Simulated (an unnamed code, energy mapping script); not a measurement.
## EuO in the rock-salt structure: energy mapping under PBE

How strongly do the moments of EuO in the rock-salt structure couple under PBE? The plan is to run several orders and fit a Heisenberg model.

Main program and level: unnamed code; PBE; plane waves, collinear spin, no spin–orbit coupling.

Experimental background.

“Epitaxy, stoichiometry, and magnetic properties of Gd-doped EuO films on YSZ (001)” (2009, arxiv:0903.1632) quotes from earlier work for EuO, rock salt (literature value, 300 K): lattice constant a (cubic lattice constant) 5.144 Å [Literature value at room temperature, quoted for substrate matching].

“Measurements of thermodynamic and transport properties of EuC2: a low-temperature analogue of EuO” (2011, arxiv:1103.0980) quotes from earlier work for EuO (bulk crystal): ordering temperature (Curie temperature, quoted) 69 K [literature value quoted in passing, without reference or sample details].

Report form: the programs' logs are mostly left out.

In doubt: warnings of the run leave room for a lower electronic state (steps 3, 5, 7, 9, 11), so energies may not be the lowest and differences between runs may mislead.

## Step 1: The structure

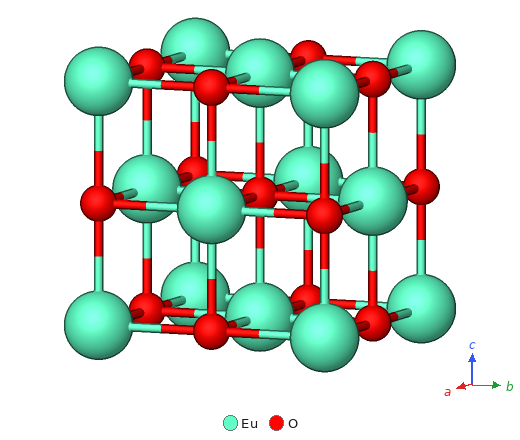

Start, viewed slightly off an axis; europium green, oxygen red. This picture shows the conventional cell, with its axes. Some periodic images of atoms are drawn too.

This cell was built for the study (rocksalt prototype, lattice guessed from radii), not taken from an experiment; the compound need not form in this structure.

The cell was relaxed beforehand in the unnamed code under PBE with U = 6 eV on Eu f, ortho-atomic projectors, from parallel moments.

A plain semilocal functional is the cheapest rung. It tends to spread open shells too far.

## Step 2: Parallel start in cell A (4 atoms)

The parallel order is the zero of energy for this cell and mesh.

Contents of input.yaml:

```yaml
crystal:
  lattice:
    - [0.0, -2.58989784, -2.58989784]
    - [0.0, 2.58989784, -2.58989784]
    - [5.17979568, 0.0, 0.0]
  atoms:
    - { symbol: Eu, position: [0.5, 0.5, 0.5], spin: 7.0 }
    - { symbol: Eu, position: [0.0, 0.0, 0.0], spin: 7.0 }
    - { symbol: O, position: [0.5, 0.5, 0.0] }
    - { symbol: O, position: [0.0, 0.0, 0.5] }
magnetization:
  spin_polarized: true
kpoints:
  mp_grid: { grid: [7, 7, 5] }
hamiltonian:
  xc: pbe
scf:
  occupations: { method: fermi_dirac, width: 0.05 }
output:
  eigenvalues: true
```

Started as:

```sh
> dft run input.yaml --threads 4 --pin off --max-ram 8192MiB --backend cpu --events-out ev --progress --plain --runs-dir out
```

Elapsed: 16 s, on 4 threads of Arm Neoverse N1, shared host; peak memory 0.46 GiB.

Spin moment in the sphere by atom:

```tsv
atom	spin moment in the sphere (μB)
Eu1	6.63
Eu2	6.63
O3	-0.08
O4	-0.08
```

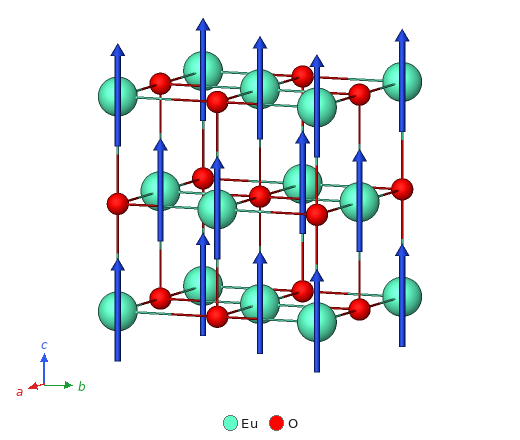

Spin moment in the sphere as arrows, the longest 6.63 μB. Up and down stand for the sign. Arrows give size and sign along the axis of quantisation, drawn up and down the page. Some periodic images of atoms are drawn too.

The run ends ferromagnetic.

## Step 3: Run 2 (compensated +−; cell A, 4 atoms)

This order reverses 8 of the 12 neighbours at 3.66 Å, 0 of the 6 neighbours at 5.18 Å and 16 of the 24 neighbours at 6.34 Å, counted for an average magnetic atom.

Edit input.yaml of step 2 so:

```diff
@@ -7,3 +7,3 @@
     - { symbol: Eu, position: [0.5, 0.5, 0.5], spin: 7.0 }
-    - { symbol: Eu, position: [0.0, 0.0, 0.0], spin: 7.0 }
+    - { symbol: Eu, position: [0.0, 0.0, 0.0], spin: -7.0 }
     - { symbol: O, position: [0.5, 0.5, 0.0] }
```

The job ended after 17 s (4 threads; peak memory 0.48 GiB; 44 s of CPU time).

Spin moment in the sphere by atom:

```tsv
atom	spin moment in the sphere (μB)
Eu1	6.58
Eu2	-6.58
O3	0.03
O4	-0.03
```

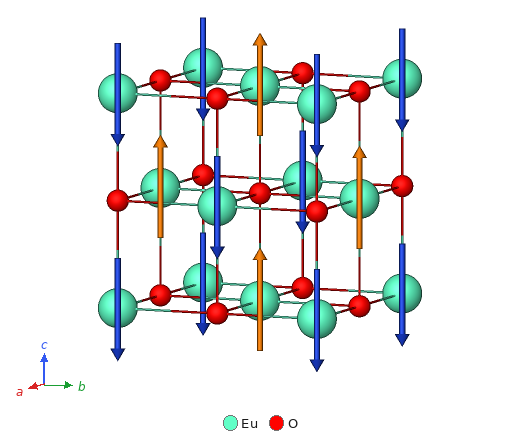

Spin moment in the sphere as arrows, the longest 6.58 μB. Up and down stand for the sign. Arrows give size and sign along the axis of quantisation, drawn up and down the page. The two directions have two colours. Some periodic images of atoms are drawn too.

The run ends antiferromagnetic, 44.00 meV a magnetic atom above the parallel order of its cell (energies taken at zero occupation width, not the printed F).

## Step 4: Parallel start in cell B (4 atoms)

A new cell needs its own zero of energy.

This run holds the same structure in another cell (c 5.180 → 6.344 Å, α 90.0 → 73.2°, β 90.0 → 73.2°, γ 90.0 → 60.0°).

input.yaml, the sections that differ from step 3:

```yaml
crystal:
  lattice:
    - [0.0, -2.58989784, -2.58989784]
    - [-2.58989784, 0.0, -2.58989784]
    - [2.58989784, 2.58989784, -5.17979568]
  atoms:
    - { symbol: Eu, position: [0.5, 0.5, 0.5], spin: 7.0 }
    - { symbol: Eu, position: [0.0, 0.0, 0.0], spin: 7.0 }
    - { symbol: O, position: [0.75, 0.75, 0.75] }
    - { symbol: O, position: [0.25, 0.25, 0.25] }
kpoints:
  mp_grid: { grid: [8, 8, 8] }
# magnetization, hamiltonian, scf, output: as in step 3
```

Wall time 23 s (4 threads); peak memory 0.56 GiB.

The run ends ferromagnetic. For each magnetic atom its energy differs from the parallel run of the first cell by -0.22 meV, an error that one common reference would have brought in.

## Step 5: Order 4: compensated +−, cell B of 4 atoms

This order reverses 6 of the 12 neighbours at 3.66 Å, 6 of the 6 neighbours at 5.18 Å and 12 of the 24 neighbours at 6.34 Å, counted for an average magnetic atom.

Edit input.yaml of step 4 so:

```diff
@@ -7,3 +7,3 @@
     - { symbol: Eu, position: [0.5, 0.5, 0.5], spin: 7.0 }
-    - { symbol: Eu, position: [0.0, 0.0, 0.0], spin: 7.0 }
+    - { symbol: Eu, position: [0.0, 0.0, 0.0], spin: -7.0 }
     - { symbol: O, position: [0.75, 0.75, 0.75] }
```

The job ended after 30 s (4 threads; peak memory 0.58 GiB; 89 s of CPU time).

The run ends antiferromagnetic, 49.30 meV a magnetic atom above the parallel order of its cell (energies taken at zero occupation width, not the printed F).

## Step 6: Parallel start in cell C (6 atoms)

The parallel order again, as the reference for this cell.

Contents of input.yaml:

```yaml
crystal:
  lattice:
    - [0.0, 2.58989784, 2.58989784]
    - [0.0, 2.58989784, -2.58989784]
    - [-7.76969352, -2.58989784, 0.0]
  atoms:
    - { symbol: Eu, position: [0.0, 0.0, 0.0], spin: 7.0 }
    - { symbol: Eu, position: [0.333333333, 0.333333333, 0.666666667], spin: 7.0 }
    - { symbol: Eu, position: [0.666666667, 0.666666667, 0.333333333], spin: 7.0 }
    - { symbol: O, position: [0.833333333, 0.833333333, 0.666666667] }
    - { symbol: O, position: [0.166666667, 0.166666667, 0.333333333] }
    - { symbol: O, position: [0.5, 0.5, 0.0] }
magnetization:
  spin_polarized: true
kpoints:
  mp_grid: { grid: [7, 7, 7] }
hamiltonian:
  xc: pbe
scf:
  occupations: { method: fermi_dirac, width: 0.05 }
output:
  eigenvalues: true
```

Elapsed: 36 s, on 4 threads; peak memory 0.67 GiB.

The run ends ferromagnetic. For each magnetic atom its energy differs from the parallel run of the first cell by 0.02 meV, an error that one common reference would have brought in.

## Step 7: Order 6: uncompensated ++−, cell C of 6 atoms

This order reverses 5.33 of the 12 neighbours at 3.66 Å, 1.33 of the 6 neighbours at 5.18 Å and 16 of the 24 neighbours at 6.34 Å, counted for an average magnetic atom.

Edit input.yaml of step 6 so:

```diff
@@ -8,3 +8,3 @@
     - { symbol: Eu, position: [0.333333333, 0.333333333, 0.666666667], spin: 7.0 }
-    - { symbol: Eu, position: [0.666666667, 0.666666667, 0.333333333], spin: 7.0 }
+    - { symbol: Eu, position: [0.666666667, 0.666666667, 0.333333333], spin: -7.0 }
     - { symbol: O, position: [0.833333333, 0.833333333, 0.666666667] }
```

Wall time 40 s (4 threads); peak memory 0.68 GiB.

The run ends ferrimagnetic, 31.30 meV a magnetic atom above the parallel order of its cell (energies taken at zero occupation width, not the printed F).

## Step 8: Run 7 (parallel; cell D, 6 atoms)

This run holds the same structure in another cell (c 8.190 → 8.972 Å, α 102.9 → 90.0°, β 102.9 → 90.0°, γ 90.0 → 120.0°).

Contents of input.yaml:

```yaml
crystal:
  lattice:
    - [0.0, 2.58989784, 2.58989784]
    - [-2.58989784, 0.0, -2.58989784]
    - [-5.17979568, -5.17979568, 5.17979568]
  atoms:
    - { symbol: Eu, position: [0.0, 0.0, 0.0], spin: 7.0 }
    - { symbol: Eu, position: [0.333333333, 0.666666667, 0.666666667], spin: 7.0 }
    - { symbol: Eu, position: [0.666666667, 0.333333333, 0.333333333], spin: 7.0 }
    - { symbol: O, position: [0.666666667, 0.333333333, 0.833333333] }
    - { symbol: O, position: [0.0, 0.0, 0.5] }
    - { symbol: O, position: [0.333333333, 0.666666667, 0.166666667] }
magnetization:
  spin_polarized: true
kpoints:
  mp_grid: { grid: [8, 8, 3] }
hamiltonian:
  xc: pbe
scf:
  occupations: { method: fermi_dirac, width: 0.05 }
output:
  eigenvalues: true
```

It took 20 s on 4 threads; peak memory 0.59 GiB; 65 s of CPU time.

The run ends ferromagnetic. For each magnetic atom its energy differs from the parallel run of the first cell by -0.35 meV, an error that one common reference would have brought in.

## Step 9: Run 8 (uncompensated ++−; cell D, 6 atoms)

This order reverses 4 of the 12 neighbours at 3.66 Å, 4 of the 6 neighbours at 5.18 Å and 12 of the 24 neighbours at 6.34 Å, counted for an average magnetic atom.

Edit input.yaml of step 8 so:

```diff
@@ -8,3 +8,3 @@
     - { symbol: Eu, position: [0.333333333, 0.666666667, 0.666666667], spin: 7.0 }
-    - { symbol: Eu, position: [0.666666667, 0.333333333, 0.333333333], spin: 7.0 }
+    - { symbol: Eu, position: [0.666666667, 0.333333333, 0.333333333], spin: -7.0 }
     - { symbol: O, position: [0.666666667, 0.333333333, 0.833333333] }
```

The job ended after 20 s (4 threads; peak memory 0.62 GiB).

The run ends ferrimagnetic, 31.65 meV a magnetic atom above the parallel order of its cell (energies taken at zero occupation width, not the printed F).

## Step 10: Order 9: parallel, cell E of 6 atoms

This run holds the same structure in another cell (b 3.663 → 5.180 Å, c 8.972 → 6.344 Å, α 90.0 → 114.1°, β 90.0 → 106.8°, γ 120.0 → 90.0°).

Contents of input.yaml:

```yaml
crystal:
  lattice:
    - [0.0, -2.58989784, -2.58989784]
    - [-5.17979568, 0.0, 0.0]
    - [2.58989784, 5.17979568, -2.58989784]
  atoms:
    - { symbol: Eu, position: [0.666666667, 0.666666667, 0.333333333], spin: 7.0 }
    - { symbol: Eu, position: [0.333333333, 0.333333333, 0.666666667], spin: 7.0 }
    - { symbol: Eu, position: [0.0, 0.0, 0.0], spin: 7.0 }
    - { symbol: O, position: [0.666666667, 0.166666667, 0.333333333] }
    - { symbol: O, position: [0.333333333, 0.833333333, 0.666666667] }
    - { symbol: O, position: [0.0, 0.5, 0.0] }
magnetization:
  spin_polarized: true
kpoints:
  mp_grid: { grid: [7, 7, 7] }
hamiltonian:
  xc: pbe
scf:
  occupations: { method: fermi_dirac, width: 0.05 }
output:
  eigenvalues: true
```

Run time: 45 s. Hardware: 4 threads; peak memory 0.8 GiB; 2.5 min of CPU time.

The run ends ferromagnetic. For each magnetic atom its energy differs from the parallel run of the first cell by 0.05 meV, an error that one common reference would have brought in.

## Step 11: Run 10 (uncompensated ++−; cell E, 6 atoms)

This order reverses 6.67 of the 12 neighbours at 3.66 Å, 2.67 of the 6 neighbours at 5.18 Å and 8 of the 24 neighbours at 6.34 Å, counted for an average magnetic atom.

Edit input.yaml of step 10 so:

```diff
@@ -8,3 +8,3 @@
     - { symbol: Eu, position: [0.333333333, 0.333333333, 0.666666667], spin: 7.0 }
-    - { symbol: Eu, position: [0.0, 0.0, 0.0], spin: 7.0 }
+    - { symbol: Eu, position: [0.0, 0.0, 0.0], spin: -7.0 }
     - { symbol: O, position: [0.666666667, 0.166666667, 0.333333333] }
```

Run time: 70 s. Hardware: 4 threads; peak memory 0.81 GiB; 3.8 min of CPU time.

The run ends ferrimagnetic, 46.47 meV a magnetic atom above the parallel order of its cell (energies taken at zero occupation width, not the printed F).

## Step 12: Mapping onto a Heisenberg model

Each energy difference is a sum of couplings weighted by the pairs that the order reverses. A few near shells are fitted to the differences by least squares. Energies are those extrapolated to zero occupation width, not the free energies F.

The orders that converged (zero: parallel moments in the same cell):

```tsv
order	atoms	energy (meV a magnetic atom)	moments (μB)	moments kept as typed	opposed neighbours at 3.66, 5.18, 6.34 Å
parallel in cell A	4	0.00	6.63	yes	0, 0, 0
compensated +− in cell A	4	44.00	6.58	yes	8, 0, 16
parallel in cell B	4	0.00	6.63	yes	0, 0, 0
compensated +− in cell B	4	49.30	6.58	yes	6, 6, 12
parallel in cell C	6	0.00	6.63	yes	0, 0, 0
uncompensated ++− in cell C	6	31.30	6.57 to 6.60	yes	5.33, 1.33, 16
parallel in cell D	6	0.00	6.64	yes	0, 0, 0
uncompensated ++− in cell D	6	31.65	6.58 to 6.60	yes	4, 4, 12
parallel in cell E	6	0.00	6.63	yes	0, 0, 0
uncompensated ++− in cell E	6	46.47	6.56 to 6.59	yes	6.67, 2.67, 8
```

Fitted to E = −Σ J e·e over ordered pairs of unit vectors (J > 0 favours parallel moments):

```tsv
pair	distance (Å)	neighbours	J (meV)
Eu–Eu	3.66	12	3.13
Eu–Eu	5.18	6	1.36
Eu–Eu	6.34	24	-0.192
Eu–Eu	7.33	12	0.0384
```

Adding the shell at 8.19 Å gives 3.1, 1.4, -0.19, 0.039 and 0.0011 meV and a mean-field temperature of 322 K, an exact solve that tests nothing.

In mean field these couplings order at 322 K, at q = 0 (the pattern repeats with the chemical cell).

## Step 13: Finite temperature

Mean field ignores fluctuations and overstates the ordering temperature, so the model is also sampled. The heat capacity peaks where order sets in.

Classical unit spins with these couplings on 8×8×8 copies of a cell that holds the lowest order (512 spins), heat-bath sweeps, cooled from random directions, 831 sweeps to settle and 2493 measured at each temperature, averaged over 4 runs.

```tsv
T (K)	order along the lowest pattern	net moment	heat capacity (k_B a spin)
38.6	0.95	0.95	1.09
66.1	0.91	0.91	1.08
107	0.85	0.85	1.14
135	0.80	0.80	1.27
162	0.74	0.74	1.39
203	0.63	0.63	1.77
231	0.53	0.53	1.99
244	0.45	0.45	2.11
258	0.35	0.35	2.16
286	0.19	0.19	0.88
327	0.11	0.11	0.38
354	0.09	0.09	0.26
```

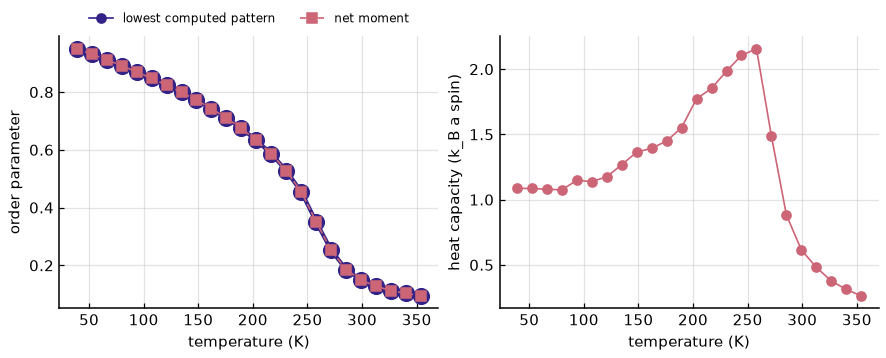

Order parameter and heat capacity against temperature.

The smoothed heat capacity peaks at 244 K.

## Step 14: Comparison

The first set of orders, under PBE+U (6 eV), took 27 min of CPU time summed over its finished orders (seed run apart), these 16 min.

```tsv
quantity	this set	first set
J at 3.66 Å, meV	3.13	1.19
J at 5.18 Å, meV	1.36	0.336
J at 6.34 Å, meV	-0.192	0.00521
J at 7.33 Å, meV	0.0384	0.0116
ordering temperature, mean field, K	322	128
heat-capacity peak, Monte Carlo, K	244	100
```

The coupling that led in the first set goes from 1.19 to 3.13 meV.

## Step 15: What came out

```json
{"lowest order tried": "parallel", "largest fitted value, Eu–Eu at 3.66 Å": "3.13 meV", "ordering temperature, mean field": "322 K", "heat-capacity peak, Monte Carlo": "244 K"}
```

In words: Of the orders tried, EuO in the rock-salt structure prefers parallel moments under PBE, and the heat capacity of the fitted model peaks near 244 K (Monte Carlo, classical spins). The coupling at 3.66 Å is 2.6 times that of the first set, at 0.61 times the CPU time. The largest fitted coupling is the Eu–Eu pair at 3.66 Å, ferromagnetic at 3.1 meV, across a ligand at about 90°. The orders also reverse pairs at 8.19 Å, which are not fitted, so the fitted values hold their part too. With 5 differences for 4 couplings the fit misses by 0.014 meV at most, a small part of the spread. In the fitted orders moments change by up to 1.1 % against the parallel run of the same cell, so their size stays put. Every order is gapless on its mesh at this level. In a metal exchange reaches farther, and a short model of fixed moments is less apt; where the compound is in fact an insulator, these couplings come from a wrongly metallic state. Monte Carlo puts the peak at 0.76 of the mean-field temperature, since mean field leaves out fluctuations. In tests on simple cubic and body-centred models such peaks lay 5 to 6 % under the bulk value. The parallel order holds 7 μB a magnetic atom, spin 3.5; the common factor (S+1)/S would raise the classical 244 K to 314 K, a correction that often overshoots. The classical value and the one scaled by (S+1)/S differ by a factor of 1.3, so closeness of either to the measured temperature is partly a matter of convention. The cell was built from a prototype and relaxed; a distortion that needs a larger cell, or another structure that the compound may prefer, is not captured.

Calculation against experiment:

| quantity | measured | PBE (U 6 eV) | PBE, Monte Carlo | PBE, Monte Carlo × (S+1)/S |
| --- | --- | --- | --- | --- |
| lattice constant a (Å) | 5.144 | 5.180 (+0.7 %) | - | - |
| ordering temperature (spin model) (K) | 69 | - | 244 (+253.9 %) | 314 (+355.0 %) |

Measured values from arxiv:0903.1632 (2009) and arxiv:1103.0980 (2011).

**Verdict.** The lattice constant a is off by +0.7 %. The ordering temperature is off by +253.9 % at PBE, Monte Carlo. Zero-point motion and thermal expansion (measured at up to 300 K) are not in the computed lattice constants.

[Logs and program files are shortened in this print: banners, set-up blocks, solver, clock and traceback lines can be left out without a mark of their own.]

[Logs are printed without paths, hosts, clocks, repeated set-up lines and the standing remarks that a program may print on its own settings, such as how far it seeks lower states.]

[Hosts, paths, dates, database ids (printed as entryN), source tags and the programs' standing remarks are cut or masked in the printed files.]

[Where a cell is said to come from a database of computed structures, the database is the Materials Project.]
